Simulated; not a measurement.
# ZnCl2 (model structure): what the settings do to the optical spectrum

How far do the settings move the optical read-outs of ZnCl2 (model structure)? The cell was made here by substitution or stacking, whether or not such a phase is known.

Program: an electronic-structure code. Level of theory: DFT, PBE, plane-wave PAW, default files, scalar-relativistic, independent-particle optical response without local fields. Results are calculated unless marked as measured.

## (1) The starting structure

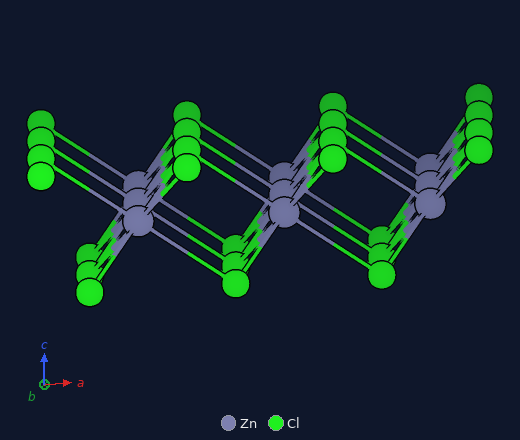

Start, viewed nearly edge on; zinc blue, chlorine green. 3×3×1 cells are drawn. Bonds to atoms that aren't drawn are left out. Some periodic images of atoms are drawn too.

The cell holds 3 atoms: 1 Zn and 2 Cl. Its edges and angles: a = 3.638 Å, b = 3.638 Å, c = 29.221 Å, α = 90.0°, β = 90.0°, γ = 60.2°. All Cd replaced by Zn in a single layer of CdCl2. Vacuum lies along c. The height across the vacuum is the one that the program set for its solve, not the one typed.

## (2) Relaxation

The structure was built or cut out here, so it is relaxed before any spectrum is computed.

This step: DFT, PBE, plane-wave PAW, default files, scalar-relativistic, relaxation.

Input file input.yaml:

```yaml
crystal:
  lattice:
    - [3.63839515, 0.0, 0.0]
    - [1.80702624, 3.15763662, 0.0]
    - [0.0, 0.0, 18.87396684]
  atoms:
    - { symbol: Zn, position: [0.66717091, 0.66549302, 0.5] }
    - { symbol: Cl, position: [0.0, 0.0, 0.57180388] }
    - { symbol: Cl, position: [0.33434183, 0.33098603, 0.42819612] }
  periodic: [true, true, false]
kpoints:
  mp_grid: { grid: [8, 8, 1] }
scf:
  occupations: { method: fermi_dirac, width: 0.05 }
hamiltonian:
  xc: pbe
  pseudopotentials: { kind: paw }
output:
  forces: true
  stress: true
relax:
  f_tol: 0.02
  max_steps: 50
  cell: {}
```

Command:

```console
$ dft run input.yaml --threads 4 --pin off --max-ram 8192MiB --backend cpu --events-out ev --progress --plain --runs-dir out
```

Numbers of over 12 decimals in the logs are rounded to 6 here.

The log of the run:

```text
[...]
F+E_penalty+E_count = -5481.28743185 eV   max|allowed force component| = 1.571e-3 eV/Å   (the final SCF, on the basis selected at the relaxed cell)
  cell:  # Å, volume = 328.1597 Å³
    - [3.601171, 0.00465414, 0]
    - [1.792578, 3.120832, 0]
    - [0, 0, 29.220896]
  atoms:
    - { symbol: Zn, position: [0.667171, 0.665493, 0.322953] }
    - { symbol: Cl, position: [-7.528999552804268e-6, -0.00116332, 0.369763] }
    - { symbol: Cl, position: [0.334349, 0.332149, 0.276143] }
[key lines of the parts left out:]
SCF converged after 7 iterations
Free energy (F): -5481.287432 eV
Fermi energy:    -5.590002 eV
P = ½ c Tr σ = 0.0024 N/m
```

Wall time 9.5 s (4 threads of Intel Xeon 6975P-C (Granite Rapids), shared host); peak memory 0.73 GiB; 35 s of CPU time.

With the open boundary the program solves in a cell lengthened to 29.2 Å along the normal; volumes below are of that cell.

Step by step:

| step | energy less that of the first step (eV) | largest force component (eV/Å) | volume (Å³) |
| --- | --- | --- | --- |
| 1 | 0.0000 | 0.0234 | 335.71 |
| 2 | -0.0040 | 0.0382 | 331.74 |
| 3 | 0.0039 | 0.2670 | 326.52 |
| 4 | -0.0054 | 0.0032 | 329.19 |
| 5 | -0.0056 | 0.0016 | 328.16 |
| 6* | -0.0052 | 0.0016 | 328.16 |

Relaxation steps marked * repeat the geometry before them on a plane-wave basis chosen anew for their cell, so energy and pressure can jump there. Relaxation step 3 was tried and not accepted.

Forces are held to the 2 operations that the run works with; a distortion that breaks them can't arise in this run.

| cell as run | before | after | change |
| --- | --- | --- | --- |
| a (Å) | 3.638 | 3.601 | -1.0 % |
| b (Å) | 3.638 | 3.599 | -1.1 % |
| γ (°) | 60.22 | 60.05 | -0.3 % |

The atoms that moved most (Å, along periodic axes as changes of fractional coordinates times the final cell, across vacuum about the mean position):

| atom | dx | dy | dz | length |
| --- | --- | --- | --- | --- |
| Cl2 | -0.002 | -0.004 | 0.013 | 0.013 |
| Cl3 | 0.002 | 0.004 | -0.013 | 0.013 |

The relaxed structure:

```cif
data_structure
_symmetry_space_group_name_H-M 'P 1'
_symmetry_Int_Tables_number 1
_cell_length_a 3.6012
_cell_length_b 3.5990
_cell_length_c 29.2209
_cell_angle_alpha 90.000
_cell_angle_beta 90.000
_cell_angle_gamma 60.053
_cell_volume 328.16
loop_
_atom_site_label
_atom_site_type_symbol
_atom_site_fract_x
_atom_site_fract_y
_atom_site_fract_z
_atom_site_occupancy
Zn1 Zn 0.66717 0.66549 0.32295 1
Cl2 Cl 0.99999 0.99884 0.36976 1
Cl3 Cl 0.33435 0.33215 0.27614 1
```

The relaxation ends with a largest force component of 0.0016 eV/Å.

## (3) Spectrum

With the density converged, the vertical transitions are summed over the zone.

This step: DFT, PBE, plane-wave PAW, default files, scalar-relativistic, independent-particle optical response without local fields.

Input file input.yaml:

```yaml
crystal:
  lattice:
    - [3.6011712453, 0.0046541431, 0.0]
    - [1.7925779798, 3.1208324033, 0.0]
    - [0.0, 0.0, 17.74]
  atoms:
    - { symbol: Zn, position: [0.6671709133, 0.6654930167, 0.5] }
    - { symbol: Cl, position: [-7.529e-06, -0.0011633235, 0.577104695] }
    - { symbol: Cl, position: [0.3343493557, 0.3321493568, 0.422895305] }
kpoints:
  mp_grid: { grid: [9, 9, 1] }
scf:
  occupations: { method: fixed }
hamiltonian:
  xc: pbe
  pseudopotentials: { kind: paw }
output:
  optics:
    e_range: [0, 15]
    de: 0.05
    sigma: 0.1
    nscf_kmesh: { grid: [16, 16, 1] }
    bands: { spectra_wanted_up_to: 15 }
```

The log of the run:

```text
[...]
Crystal: 3 atoms, lattice volume = 199.226 Å³
Basis set: ecut = 420 eV, 3871 PW (Γ)
Bands: 17, of which v1, the nominal top of the filled ones, is band 13 counted from 1 (12 counted from 0)
[...]
k-points: 41 of 81
[...]
SCF 1 converged in 10 iterations: F = -5481.287468 eV  dr2 = 9.47e-13
[...]
SCF converged after 10 iterations
Free energy (F): -5481.287468 eV
[...]
Fermi energy:    -4.386364 eV
[...]
(head of the table of spectra)
# eps_inf(xx yy zz) = 2.019221 2.019225 1.898314
# eps_inf_bands = all
# eps_inf_summed_bands(xx yy zz) = 1.994862 1.994866 1.873599
# eps_inf_completed(xx yy zz) = 2.019221 2.019225 1.898314
# k_sum = mesh_cells
# eps2_relative_error = 0.0007
# eps_inf_relative_error = 0.0042
# f_sum_n_eff(xx yy zz) = 13.620280 13.620000 13.567084 of n_electrons = 26.000000
# f_sum_n_eff_momentum_only(xx yy zz) = 17.219550 17.219727 17.102651
# n_bands = 46
# n_bands_set_by = photon_energy
# valid_up_to_ev = 19.911344
# evaluated_top_ev = 37.950000
# all_electron_strengths = true
# band_completion = completed
# lanczos_steps = 8
# wanted_up_to_ev = 15.000000
# change_inside_cells = 0.0004 (estimated)
```

The job ended after 22 s (4 threads; peak memory 1.9 GiB; 85 s of CPU time).

Numbers from this step:

| Property | Result |
| --- | --- |
| static polarisability along x | 1.439 Å |
| onset (0.5 % absorbance, or the direct gap if higher) | 4.775 eV |
| strongest absorbance peak | 7.564 eV |
| peak absorbance | 20.27 % |
| least direct gap on the mesh | 4.477 eV |
| bands summed | 46 |
| spectra valid up to | 19.91 eV |
| program's estimate of the k-sum error in Im epsilon | 0.07 % |
| electrons in the f-sum | 13.62 |

The absorbance of the free sheet, E ∥ x or y has structure finer than the step of the table below, so its rows give means over 1 eV, whole bins alone (the curve runs from 0 to 15 eV). Peaks (eV: height): 6.3: 17.3, 7.5: 20.2, 9.2: 14.8, 10.2: 16.4, 11.2: 15.1, 12.7: 10.5.

The absorbance of the free sheet, E ∥ x or y by photon energy; means over each step:

| photon energy (eV) | absorbance of the free sheet, E ∥ x or y (%) |
| --- | --- |
| 3 | 0 |
| 4 | 0.00307 |
| 5 | 2.04 |
| 6 | 7.22 |
| 7 | 10.3 |
| 8 | 11.9 |
| 9 | 9.68 |
| 10 | 12.3 |
| 11 | 11.9 |
| 12 | 8.85 |
| 13 | 8.41 |
| 14 | 6.17 |

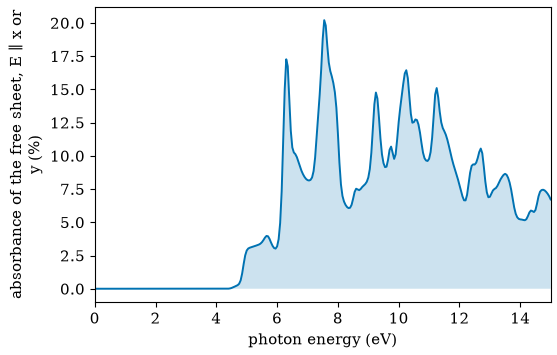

Absorbance of the free sheet, E ∥ x or y against photon energy.

## (4) Line width, 0.03 eV

The broadening is typed; it stands in for lifetimes and for the finite mesh, and it sets peak heights.

input.yaml, as its differences from that of step 3:

```diff
@@ -20,3 +20,3 @@
     de: 0.05
-    sigma: 0.1
+    sigma: 0.03
     nscf_kmesh: { grid: [16, 16, 1] }
```

The log of the run:

```text
[...]
Crystal: 3 atoms, lattice volume = 199.226 Å³
Basis set: ecut = 420 eV, 3871 PW (Γ)
Bands: 17, of which v1, the nominal top of the filled ones, is band 13 counted from 1 (12 counted from 0)
[...]
k-points: 41 of 81
[...]
SCF 1 converged in 10 iterations: F = -5481.287468 eV  dr2 = 9.47e-13
[...]
SCF converged after 10 iterations
Free energy (F): -5481.287468 eV
[...]
Fermi energy:    -4.386364 eV
[...]
(head of the table of spectra)
# eps_inf(xx yy zz) = 2.019142 2.019146 1.898317
# eps_inf_bands = all
# eps_inf_summed_bands(xx yy zz) = 1.994085 1.994089 1.872896
# eps_inf_completed(xx yy zz) = 2.019142 2.019146 1.898317
# k_sum = mesh_cells
# eps2_relative_error = 0.0007
# eps_inf_relative_error = 0.0040
# f_sum_n_eff(xx yy zz) = 13.562390 13.562095 13.515732 of n_electrons = 26.000000
# f_sum_n_eff_momentum_only(xx yy zz) = 17.118032 17.117597 17.010790
# n_bands = 45
# n_bands_set_by = photon_energy
# valid_up_to_ev = 20.077686
# evaluated_top_ev = 37.250000
# all_electron_strengths = true
# band_completion = completed
# lanczos_steps = 9
# wanted_up_to_ev = 15.000000
# change_inside_cells = 0.0004 (estimated)
```

Run time: 23 s. Hardware: 4 threads; peak memory 1.9 GiB; 88 s of CPU time.

Numbers from this step:

- onset (0.5 % absorbance, or the direct gap if higher): 4.844 eV
- strongest absorbance peak: 7.553 eV
- peak absorbance: 25.57 %
- bands summed: 45
- spectra valid up to: 20.08 eV
- electrons in the f-sum: 13.56

The static polarisability stays at 1.44 Å, the least direct gap stays at 4.48 eV, the onset goes from 4.78 to 4.84 eV and the strongest peak hardly moves (7.564 to 7.553 eV), at about the same cost.

## (5) Outcome

```json
{
 "static polarisability along x": "1.44 Å",
 "onset (0.5 % absorbance, or the direct gap if higher)": "4.78 eV",
 "strongest absorbance peak": "7.56 eV",
 "peak absorbance": "20.3 %"
}
```

The static polarisability changes by under 1 % in “line width, 0.03 eV”. In the base run the highest peak of the absorbance is 20.3 % of normally incident light, at 7.56 eV (E ∥ x, up to 15 eV). Excitons and phonon-assisted transitions are missing, and so are local fields; PBE gaps are as a rule too small, which pulls the onset down and the polarisability up. In the base run ε includes the program's bounded estimate of what the bands above those summed add. In the base run the cell is 17.7 Å high, and the in-plane polarisability is (ε − 1) times that height over 4π; a run in another cell uses its own height.

[Logs are printed without paths, hosts, clocks, repeated set-up lines and the standing remarks that a program may print on its own settings, such as how far it seeks lower states.]

[Hosts, paths, dates, database ids (printed as entryN), source tags and the programs' standing remarks are cut or masked in the printed files.]
